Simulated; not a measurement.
# Spinning sidebands of ²³Na in NaMnCl₃

NaMnCl₃ (space group R3̄, No. 148). Each Mn ion has spin 5/2; the little of its spin density that sits at the other nuclei shifts their NMR lines. That density was computed with PBEsol (U = 3.9 eV on Mn), relaxed atoms and all moments parallel, and scaled down to the polarisation that a field gives above the ordering temperature, as S(S + 1)/(T − θ), with θ set to zero, which leaves the size of the shifts rough. The spread of the sidebands comes from the dipole fields of the ions. The spectra are drawn for 4.7 T (53.0 MHz) and 330 K, with lines of a set width; real ones are often much broader and then run together.

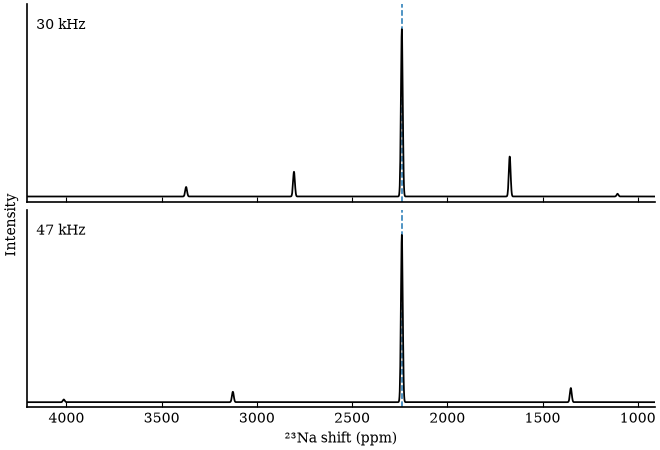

The isotropic line stands at 2239 ppm (dashed) in both spectra. All others are sidebands, 566 ppm apart at 30 kHz and 887 ppm at 47 kHz, so they move when the rate changes and give themselves away. Faster spinning also leaves fewer of them. Orbital shifts and those from an anisotropic g aren't included. Quadrupolar couplings are left out too.

Run time: 23 s on 4 threads of Arm Neoverse V1, shared host (SCF and fields at the nuclei, PBEsol+U, spin-polarised, NaMnCl3, 10 atoms, k-mesh 5×5×5, cutoff 420 eV).
